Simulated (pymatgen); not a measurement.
# X-ray and neutron powder patterns of SrClF

SrClF in the tetragonal space group P4/nmm, with a = 4.126 Å and c = 6.958 Å. Both patterns were computed from this one structure by kinematic theory, for Cu Kα radiation (1.5418 Å) and neutrons of 2.0775 Å (nuclear scattering alone). The axis d doesn’t depend on the wavelength, so lines of the same planes stand at the same place.

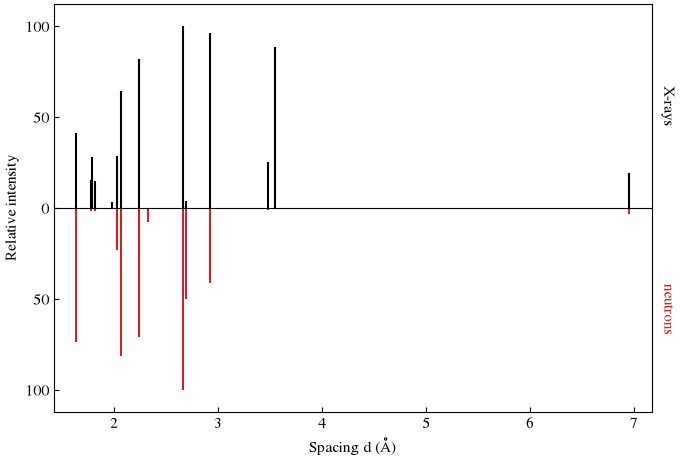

(102), at d = 2.660 Å, is the strongest line with both in the range shown. (111) goes from 4 % with X-rays to 50 % with neutrons. (110) goes from 96 % with X-rays to 42 % with neutrons. X-rays scatter from electrons, so Sr with 38 of them outweighs F with 9, and the atoms' scattering falls off towards small d. Neutrons scatter from nuclei, without such a fall-off, and with scattering lengths that have nothing to do with the number of electrons: 7.0 fm for Sr, 9.6 fm for Cl and 5.7 fm for F. The X-ray pattern was computed with the atoms at rest, the neutron pattern with B factors of 1.4 to 2.2 Å². Both patterns are scaled to their strongest line in the range shown; lines under about 1 % are missing.

Run times and hardware (pymatgen, SrClF), all on 1 thread of Arm Neoverse V2, shared host:

| run | wall time |
| --- | --- |
| X-ray powder pattern | 1.5 s |
| neutron powder pattern | 1.4 s |
